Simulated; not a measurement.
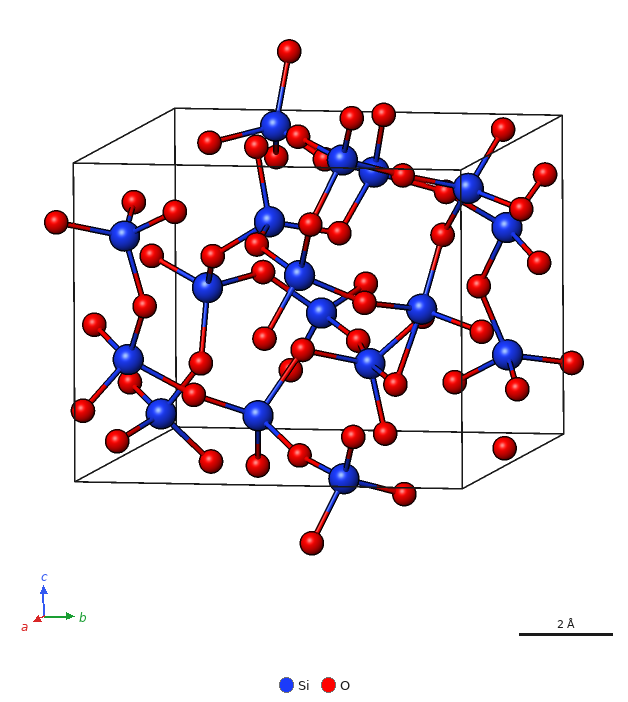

The input geometry (ball-and-stick view of the cell of the calculation, seen slightly off an axis; bonded neighbours outside the cell are drawn too). An atom can appear more than once, as a periodic image.

Run report: Si16O33, molecular dynamics (part 1 of 3)

- system: Si16O33 (defect cell, 49 atoms in the cell)
- method: DFT PBE, scalar-relativistic, plane waves, PAW, PAW set soft_1, spin-polarised

The structure derives from an entry of the Crystallography Open Database. It belongs to a series of runs on one base structure; here: dynamics from the last frame of the run before.

The program's output:
```
Warning: md: disabling space-group detection — thermal motion breaks the input geometry's symmetry, so no spatial operation reduces the k-mesh or symmetrises the density; time reversal is kept, so that k and −k are solved as one point where they differ and the mesh holds both, and exact exchange and, on two spinor components, a DFT+U term hold to it where the run has them: on two components no moment then forms, and a state that bears one, which a typed moment (crystal.atoms[].spin; refused beside efield: under a hybrid functional) reaches, can lie lower, under hf by electronvolts; crystal.symmetry.detect: false (a key that needs symmetry detection or time reversal refuses this as the deck is read) with time_reversal: false beside it drops time reversal too
Engine: dft, x86_64-unknown-linux-gnu
Pseudopotentials: kind: paw
Pseudopotential: Si, paw, valence charge 4, recommended cutoff 420 eV (normal), [file]
Pseudopotential: O, paw, valence charge 6, recommended cutoff 420 eV (normal), [file]
Functional definition: PBE
  parameter kappa = 0.804
  parameter beta = 0.06672455060314922
  exchange = pbe_x(kappa = kappa, mu = beta*pi^2/3)
  correlation = pbe_c(beta = beta)
Crystal: 49 atoms, lattice volume = 516.661 Å³
Basis set: ecut = 420 eV, 10133 PW (Γ), exchange–correlation on 120×120×96 points (8 copies of the dense FFT grid, shifted against one another)
Bands: 181, of which v1, the nominal top of the filled ones, is band 131 counted from 1 (130 counted from 0)
Symmetry: 1 space group operations
k-points: 2
Non-local potential: Si, projectors of the file, l = 0: 2, l = 1: 2, l = 2: 1
Non-local potential: O, projectors of the file, l = 0: 2, l = 1: 2, l = 2: 1
PAW form: soft (Blöchl's): semilocal exchange-correlation on the pseudo side does not see the compensation charge
PAW one-centre angular grid: Si, 110 points (default); XC on 64 Gauss nodes
PAW one-centre angular grid: O, 110 points (default); XC on 64 Gauss nodes
Initial density: superposition of atomic densities (chi_scale 0.1, normalization cell, long waves kept (reshape's long-wave potential 0.16 eV rms))
Starting moments: Σ|m| = 1 μB on 1 of 49 sites
Initial wavefunctions: pseudopotential atomic-orbital guess
Functional: x = pbe(κ = 0.804, μ = 0.2195149727645171), c = pbe(β = 0.06672455060314922)
SCF iter   1: F=—  HF=-28964.391993 eV  |F-HF|=—  |Δ(HF+E_count)|=         —  Δρ=7.47e-2 (↑7.38e-2 ↓7.47e-2)  dr2=9.86e1  dr2_m=7.86e-1  M=2.000 μB ∫|m|=2.015 μB  β_m=1.00  ethr=3.10e-3  ⟨swp⟩=6.0  Hψ=3246  notcnv=0  defer=70
preconditioner: auto → Resta (q_TF=auto, 2.436 Å⁻¹)  ε∞=3.2  [insulator: Δε(μ)=0.570 eV  Ē_g=17.974 eV  σ=0.020 eV  W_gap=1.00  n_scr=128 (ndim 8)  ℏωp=26.4 eV  f_vac=0.000  D(μ)=0.00/eV (n_scr^D=0)  ε∞_Penn≈3.2]
spin=Collinear: Resta preconditioning applied to the charge; magnetization (m = ρ↑ − ρ↓) channel mixes plain (no charge-response kernel on spin).
SCF iter   2: F=—  HF=-28942.450899 eV  |F-HF|=—  |Δ(HF+E_count)|=    2.19e1  Δρ=3.47e-2 (↑3.47e-2 ↓3.46e-2)  dr2=2.23e1  dr2_m=1.25e-1  M=2.000 μB ∫|m|=2.069 μB  β_m=0.30  ethr=3.10e-3  ⟨swp⟩=3.0  Hψ=1410  notcnv=0  defer=174
SCF iter   3: F=—  HF=-28937.717738 eV  |F-HF|=—  |Δ(HF+E_count)|=    4.73e0  Δρ=1.90e-2 (↑1.73e-2 ↓1.90e-2)  dr2=2.93e0  dr2_m=1.33e-1  M=1.966 μB ∫|m|=2.052 μB  β_m=0.30  ethr=3.10e-3  ⟨swp⟩=2.8  Hψ=1338  notcnv=0  defer=172
SCF iter   4: F=—  HF=-28937.684249 eV  |F-HF|=—  |Δ(HF+E_count)|=   3.35e-2  Δρ=9.00e-3 (↑9.00e-3 ↓8.71e-3)  dr2=8.59e-1  dr2_m=2.57e-2  M=2.000 μB ∫|m|=2.090 μB  β_m=1.00  ethr=1.12e-3  ⟨swp⟩=2.2  Hψ=791  notcnv=0  defer=172
SCF iter   5: F=—  HF=-28937.743384 eV  |F-HF|=—  |Δ(HF+E_count)|=   5.91e-2  Δρ=4.43e-3 (↑3.60e-3 ↓4.43e-3)  dr2=1.50e-1  dr2_m=1.68e-2  M=1.999 μB ∫|m|=2.109 μB  β_m=0.30  ethr=3.28e-4  ⟨swp⟩=2.0  Hψ=912  notcnv=0  defer=175
SCF iter   6: F=—  HF=-28937.796767 eV  |F-HF|=—  |Δ(HF+E_count)|=   5.34e-2  Δρ=1.98e-3 (↑1.98e-3 ↓1.34e-3)  dr2=3.18e-2  dr2_m=3.79e-3  M=2.000 μB ∫|m|=2.113 μB  β_m=1.00  ethr=5.72e-5  ⟨swp⟩=2.8  Hψ=1114  notcnv=0  defer=175
SCF iter   7: F=—  HF=-28937.826434 eV  |F-HF|=—  |Δ(HF+E_count)|=   2.97e-2  Δρ=3.28e-3 (↑7.02e-4 ↓3.28e-3)  dr2=7.87e-2  dr2_m=1.18e-2  M=1.990 μB ∫|m|=2.112 μB  β_m=0.30  ethr=1.21e-5  ⟨swp⟩=2.5  Hψ=1103  notcnv=0  defer=175
SCF iter   8: F=—  HF=-28937.829252 eV  |F-HF|=—  |Δ(HF+E_count)|=   2.82e-3  Δρ=1.03e-3 (↑4.62e-4 ↓1.03e-3)  dr2=9.63e-3  dr2_m=8.75e-4  M=2.000 μB ∫|m|=2.121 μB  β_m=1.00  ethr=1.21e-5  ⟨swp⟩=2.2  Hψ=1037  notcnv=0  defer=175
SCF iter   9: F=—  HF=-28937.830966 eV  |F-HF|=—  |Δ(HF+E_count)|=   1.71e-3  Δρ=5.35e-4 (↑4.30e-4 ↓5.35e-4)  dr2=4.87e-3  dr2_m=2.02e-4  M=1.999 μB ∫|m|=2.124 μB  β_m=0.30  ethr=3.68e-6  ⟨swp⟩=2.0  Hψ=926  notcnv=0  defer=175
SCF iter  10: F=—  HF=-28937.832250 eV  |F-HF|=—  |Δ(HF+E_count)|=   1.28e-3  Δρ=4.77e-4 (↑2.03e-4 ↓4.77e-4)  dr2=7.77e-4  dr2_m=4.51e-4  M=2.000 μB ∫|m|=2.125 μB  β_m=1.00  ethr=1.86e-6  ⟨swp⟩=2.0  Hψ=965  notcnv=0  defer=175
SCF iter  11: F=—  HF=-28937.832704 eV  |F-HF|=—  |Δ(HF+E_count)|=   4.54e-4  Δρ=1.19e-4 (↑8.93e-5 ↓1.19e-4)  dr2=1.51e-4  dr2_m=1.06e-5  M=2.000 μB ∫|m|=2.126 μB  β_m=0.30  ethr=2.96e-7  ⟨swp⟩=2.0  Hψ=1095  notcnv=0  defer=175
SCF iter  12: F=—  HF=-28937.833090 eV  |F-HF|=—  |Δ(HF+E_count)|=   3.86e-4  Δρ=2.67e-4 (↑8.08e-5 ↓2.67e-4)  dr2=5.90e-4  dr2_m=5.69e-5  M=2.000 μB ∫|m|=2.127 μB  β_m=0.30  ethr=5.76e-8  ⟨swp⟩=2.0  Hψ=1075  notcnv=0  defer=175
Mixer restart at iter 12: flushing history
spin-set hold released at iteration 12 (site moments contracting): the magnetisation degrees of freedom join the quasi-Newton model from the next iteration; the mixer history was flushed
SCF iter  13: F=—  HF=-28937.833147 eV  |F-HF|=—  |Δ(HF+E_count)|=   5.65e-5  Δρ=6.79e-5 (↑4.45e-5 ↓6.79e-5)  dr2=3.90e-5  dr2_m=6.81e-6  M=2.000 μB ∫|m|=2.127 μB  β_m=0.30  ethr=5.76e-8  ⟨swp⟩=2.0  Hψ=1050  notcnv=0  defer=175
SCF iter  14: F=—  HF=-28937.833147 eV  |F-HF|=—  |Δ(HF+E_count)|=   1.24e-7  Δρ=3.91e-5 (↑3.15e-5 ↓3.91e-5)  dr2=6.29e-6  dr2_m=4.52e-6  M=2.000 μB ∫|m|=2.127 μB  β_m=0.61  ethr=1.49e-8  ⟨swp⟩=2.0  Hψ=1139  notcnv=0  defer=175
SCF iter  15: F=—  HF=-28937.833228 eV  |F-HF|=—  |Δ(HF+E_count)|=   8.15e-5  Δρ=5.46e-5 (↑2.67e-5 ↓5.46e-5)  dr2=3.08e-5  dr2_m=2.16e-6  M=2.000 μB ∫|m|=2.128 μB  β_m=0.46  ethr=2.40e-9  ⟨swp⟩=2.8  Hψ=1243  notcnv=0  defer=175
SCF iter  16: F=—  HF=-28937.833227 eV  |F-HF|=—  |Δ(HF+E_count)|=   1.36e-6  Δρ=1.45e-5 (↑1.07e-5 ↓1.45e-5)  dr2=1.04e-6  dr2_m=5.05e-7  M=2.000 μB ∫|m|=2.128 μB  β_m=0.53  ethr=2.40e-9  ⟨swp⟩=2.0  Hψ=1051  notcnv=0  defer=175
SCF iter  17: F=—  HF=-28937.833227 eV  |F-HF|=—  |Δ(HF+E_count)|=   3.71e-7  Δρ=6.97e-6 (↑3.85e-6 ↓6.97e-6)  dr2=2.49e-7  dr2_m=1.01e-7  M=2.000 μB ∫|m|=2.128 μB  β_m=0.58  ethr=3.97e-10  ⟨swp⟩=2.0  Hψ=1071  notcnv=0  defer=175
SCF iter  18: F=-28937.833227 eV  HF=-28937.833227 eV  |F-HF|=1.35e-8  |Δ(HF+E_count)|=   1.48e-7  Δρ=2.24e-6 (↑1.29e-6 ↓2.24e-6)  dr2=5.10e-8  dr2_m=3.82e-9  M=2.000 μB ∫|m|=2.129 μB  ethr=3.82e-11  ⟨swp⟩=4.0  Hψ=2229  notcnv=0
SCF 1 converged in 18 iterations: F = -28937.833227 eV  dr2 = 5.10e-8
  greatest PAW one-centre occupation: 0.891 electrons in one spin orbital (limit 2), on the O atom at site 48 (counted from 0), in its partial waves of l = 0
md step     0: t =     0.00 fs  T =  1260.0 K  F+E_penalty+E_count = -28937.83322722 eV  E_kin = 7.817645 eV  conserved = -28930.01558249 eV  (18 SCF iters)
Initial density: handed on by an earlier stage of this run
Starting moments: Σ|m| = 1 μB on 1 of 49 sites; this step starts from the density that it was given
Initial wavefunctions: those handed on with the density
iter 1 solved again at ethr=2.00e-5 eV; its pass at ethr=3.10e-3 eV (dr2=5.24e-2 eV) is discarded
SCF iter   1: F=—  HF=-28937.636999 eV  |F-HF|=—  |Δ(HF+E_count)|=         —  Δρ=2.03e-3 (↑1.86e-3 ↓2.03e-3)  dr2=5.78e-2  dr2_m=1.36e-3  M=2.000 μB ∫|m|=2.128 μB  β_m=0.30  ethr=2.00e-5  ⟨swp⟩=5.5  Hψ=3522  notcnv=0
preconditioner: auto → Resta (q_TF=auto, 2.436 Å⁻¹)  ε∞=3.5  [insulator: Δε(μ)=0.242 eV  Ē_g=16.873 eV  σ=0.020 eV  W_gap=1.00  n_scr=128 (ndim 8)  ℏωp=26.4 eV  f_vac=0.019  D(μ)=0.16/eV (n_scr^D=0)  ε∞_Penn≈3.5]
spin=Collinear: Resta preconditioning applied to the charge; magnetization (m = ρ↑ − ρ↓) channel mixes plain (no charge-response kernel on spin).
SCF iter   2: F=—  HF=-28937.624863 eV  |F-HF|=—  |Δ(HF+E_count)|=   1.21e-2  Δρ=1.26e-3 (↑1.20e-3 ↓1.26e-3)  dr2=2.41e-2  dr2_m=6.11e-4  M=2.000 μB ∫|m|=2.128 μB  β_m=0.53  ethr=2.00e-5  ⟨swp⟩=2.0  Hψ=905  notcnv=0
SCF iter   3: F=—  HF=-28937.617511 eV  |F-HF|=—  |Δ(HF+E_count)|=   7.35e-3  Δρ=9.35e-4 (↑3.90e-4 ↓9.35e-4)  dr2=7.40e-3  dr2_m=6.20e-4  M=2.000 μB ∫|m|=2.128 μB  β_m=0.46  ethr=9.20e-6  ⟨swp⟩=3.5  Hψ=1334  notcnv=0
SCF iter   4: F=—  HF=-28937.616554 eV  |F-HF|=—  |Δ(HF+E_count)|=   9.57e-4  Δρ=1.91e-4 (↑1.43e-4 ↓1.91e-4)  dr2=4.40e-4  dr2_m=2.13e-5  M=2.000 μB ∫|m|=2.128 μB  β_m=0.50  ethr=2.83e-6  ⟨swp⟩=2.0  Hψ=1089  notcnv=0
[...]
md step     1: t =     1.00 fs  T =  1225.6 K  F+E_penalty+E_count = -28937.61653153 eV  E_kin = 7.603929 eV  conserved = -28930.01260798 eV  (10 SCF iters)
[... from here on the SCF iterations and repeated set-up lines of each step are left out, up to the last step ...]
md step     2: t =     2.00 fs  T =  1189.9 K  F+E_penalty+E_count = -28937.39314178 eV  E_kin = 7.382896 eV  conserved = -28930.01029696 eV  (9 SCF iters)
md step     3: t =     3.00 fs  T =  1159.1 K  F+E_penalty+E_count = -28937.20080947 eV  E_kin = 7.191751 eV  conserved = -28930.00923491 eV  (9 SCF iters)
md step     4: t =     4.00 fs  T =  1136.1 K  F+E_penalty+E_count = -28937.05791705 eV  E_kin = 7.048847 eV  conserved = -28930.00948105 eV  (10 SCF iters)
md step     5: t =     5.00 fs  T =  1120.6 K  F+E_penalty+E_count = -28936.96230846 eV  E_kin = 6.952511 eV  conserved = -28930.01057731 eV  (9 SCF iters)
md step     6: t =     6.00 fs  T =  1110.0 K  F+E_penalty+E_count = -28936.89773277 eV  E_kin = 6.887151 eV  conserved = -28930.01187741 eV  (9 SCF iters)
md step     7: t =     7.00 fs  T =  1101.2 K  F+E_penalty+E_count = -28936.84335188 eV  E_kin = 6.832408 eV  conserved = -28930.01291567 eV  (9 SCF iters)
md step     8: t =     8.00 fs  T =  1091.2 K  F+E_penalty+E_count = -28936.78107658 eV  E_kin = 6.770355 eV  conserved = -28930.01353463 eV  (9 SCF iters)
md step     9: t =     9.00 fs  T =  1078.0 K  F+E_penalty+E_count = -28936.69857178 eV  E_kin = 6.688632 eV  conserved = -28930.01376724 eV  (10 SCF iters)
md step    10: t =    10.00 fs  T =  1060.6 K  F+E_penalty+E_count = -28936.58936026 eV  E_kin = 6.580711 eV  conserved = -28930.01366980 eV  (10 SCF iters)
md step    11: t =    11.00 fs  T =  1038.8 K  F+E_penalty+E_count = -28936.45224483 eV  E_kin = 6.445367 eV  conserved = -28930.01327735 eV  (11 SCF iters)
md step    12: t =    12.00 fs  T =  1013.2 K  F+E_penalty+E_count = -28936.29107505 eV  E_kin = 6.286497 eV  conserved = -28930.01255107 eV  (11 SCF iters)
md step    13: t =    13.00 fs  T =   985.3 K  F+E_penalty+E_count = -28936.11522782 eV  E_kin = 6.113492 eV  conserved = -28930.01148597 eV  (11 SCF iters)
md step    14: t =    14.00 fs  T =   957.5 K  F+E_penalty+E_count = -28935.93947090 eV  E_kin = 5.941001 eV  conserved = -28930.01021307 eV  (11 SCF iters)
md step    15: t =    15.00 fs  T =   932.7 K  F+E_penalty+E_count = -28935.78191683 eV  E_kin = 5.786916 eV  conserved = -28930.00896617 eV  (11 SCF iters)
md step    16: t =    16.00 fs  T =   913.7 K  F+E_penalty+E_count = -28935.66045614 eV  E_kin = 5.668902 eV  conserved = -28930.00799180 eV  (10 SCF iters)
md step    17: t =    17.00 fs  T =   902.7 K  F+E_penalty+E_count = -28935.58899810 eV  E_kin = 5.600716 eV  conserved = -28930.00746482 eV  (10 SCF iters)
md step    18: t =    18.00 fs  T =   900.9 K  F+E_penalty+E_count = -28935.57479325 eV  E_kin = 5.589577 eV  conserved = -28930.00744582 eV  (10 SCF iters)
md step    19: t =    19.00 fs  T =   908.2 K  F+E_penalty+E_count = -28935.61741956 eV  E_kin = 5.635140 eV  conserved = -28930.00789053 eV  (10 SCF iters)
md step    20: t =    20.00 fs  T =   923.5 K  F+E_penalty+E_count = -28935.70935698 eV  E_kin = 5.730041 eV  conserved = -28930.00867444 eV  (10 SCF iters)
md step    21: t =    21.00 fs  T =   944.7 K  F+E_penalty+E_count = -28935.83774928 eV  E_kin = 5.861600 eV  conserved = -28930.00964593 eV  (10 SCF iters)
md step    22: t =    22.00 fs  T =   969.3 K  F+E_penalty+E_count = -28935.98663522 eV  E_kin = 6.014003 eV  conserved = -28930.01067465 eV  (9 SCF iters)
md step    23: t =    23.00 fs  T =   994.5 K  F+E_penalty+E_count = -28936.13905454 eV  E_kin = 6.170414 eV  conserved = -28930.01163901 eV  (9 SCF iters)
md step    24: t =    24.00 fs  T =  1017.8 K  F+E_penalty+E_count = -28936.27908446 eV  E_kin = 6.315021 eV  conserved = -28930.01241412 eV  (9 SCF iters)
md step    25: t =    25.00 fs  T =  1037.2 K  F+E_penalty+E_count = -28936.39386132 eV  E_kin = 6.435039 eV  conserved = -28930.01289670 eV  (9 SCF iters)
md step    26: t =    26.00 fs  T =  1051.2 K  F+E_penalty+E_count = -28936.47519811 eV  E_kin = 6.522291 eV  conserved = -28930.01304171 eV  (9 SCF iters)
md step    27: t =    27.00 fs  T =  1059.5 K  F+E_penalty+E_count = -28936.52032126 eV  E_kin = 6.573943 eV  conserved = -28930.01287122 eV  (9 SCF iters)
md step    28: t =    28.00 fs  T =  1062.5 K  F+E_penalty+E_count = -28936.53160669 eV  E_kin = 6.592271 eV  conserved = -28930.01244756 eV  (9 SCF iters)
md step    29: t =    29.00 fs  T =  1061.1 K  F+E_penalty+E_count = -28936.51558176 eV  E_kin = 6.583687 eV  conserved = -28930.01185431 eV  (9 SCF iters)
md step    30: t =    30.00 fs  T =  1056.9 K  F+E_penalty+E_count = -28936.48151156 eV  E_kin = 6.557332 eV  conserved = -28930.01119536 eV  (9 SCF iters)
md step    31: t =    31.00 fs  T =  1051.4 K  F+E_penalty+E_count = -28936.43967735 eV  E_kin = 6.523349 eV  conserved = -28930.01059738 eV  (9 SCF iters)
md step    32: t =    32.00 fs  T =  1046.2 K  F+E_penalty+E_count = -28936.39930928 eV  E_kin = 6.490824 eV  conserved = -28930.01020697 eV  (9 SCF iters)
md step    33: t =    33.00 fs  T =  1042.1 K  F+E_penalty+E_count = -28936.36631026 eV  E_kin = 6.465539 eV  conserved = -28930.01015345 eV  (9 SCF iters)
md step    34: t =    34.00 fs  T =  1039.3 K  F+E_penalty+E_count = -28936.34134513 eV  E_kin = 6.448124 eV  conserved = -28930.01048514 eV  (9 SCF iters)
md step    35: t =    35.00 fs  T =  1036.9 K  F+E_penalty+E_count = -28936.31921944 eV  E_kin = 6.433476 eV  conserved = -28930.01111792 eV  (9 SCF iters)
md step    36: t =    36.00 fs  T =  1033.5 K  F+E_penalty+E_count = -28936.29029248 eV  E_kin = 6.412171 eV  conserved = -28930.01183560 eV  (9 SCF iters)
md step    37: t =    37.00 fs  T =  1027.3 K  F+E_penalty+E_count = -28936.24383414 eV  E_kin = 6.373740 eV  conserved = -28930.01236578 eV  (9 SCF iters)
md step    38: t =    38.00 fs  T =  1017.1 K  F+E_penalty+E_count = -28936.17219289 eV  E_kin = 6.310718 eV  conserved = -28930.01249715 eV  (9 SCF iters)
md step    39: t =    39.00 fs  T =  1002.8 K  F+E_penalty+E_count = -28936.07408532 eV  E_kin = 6.221857 eV  conserved = -28930.01216621 eV  (9 SCF iters)
md step    40: t =    40.00 fs  T =   985.3 K  F+E_penalty+E_count = -28935.95566535 eV  E_kin = 6.113188 eV  conserved = -28930.01147102 eV  (9 SCF iters)
md step    41: t =    41.00 fs  T =   966.5 K  F+E_penalty+E_count = -28935.82911431 eV  E_kin = 5.996685 eV  conserved = -28930.01060567 eV  (9 SCF iters)
md step    42: t =    42.00 fs  T =   948.9 K  F+E_penalty+E_count = -28935.70975230 eV  E_kin = 5.887520 eV  conserved = -28930.00972720 eV  (9 SCF iters)
md step    43: t =    43.00 fs  T =   935.1 K  F+E_penalty+E_count = -28935.61344508 eV  E_kin = 5.801510 eV  conserved = -28930.00891418 eV  (9 SCF iters)
md step    44: t =    44.00 fs  T =   927.2 K  F+E_penalty+E_count = -28935.55459469 eV  E_kin = 5.752923 eV  conserved = -28930.00835465 eV  (10 SCF iters)
md step    45: t =    45.00 fs  T =   927.2 K  F+E_penalty+E_count = -28935.54402227 eV  E_kin = 5.752686 eV  conserved = -28930.00801761 eV  (12 SCF iters)
md step    46: t =    46.00 fs  T =   936.0 K  F+E_penalty+E_count = -28935.58850531 eV  E_kin = 5.807578 eV  conserved = -28930.00799282 eV  (12 SCF iters)
```

Cost: the PBE dynamics run behind this (49 atoms in its input) needed 35 min on 2 threads of Intel Xeon 6975P-C (Granite Rapids), with a peak memory of 1.7 GiB. Command: `dft run input.yaml --threads 2 --pin off --max-ram 5120MiB --backend cpu --events-out ev --progress --plain --runs-dir out`. The host was shared, so the time is rough. The program was a development build.
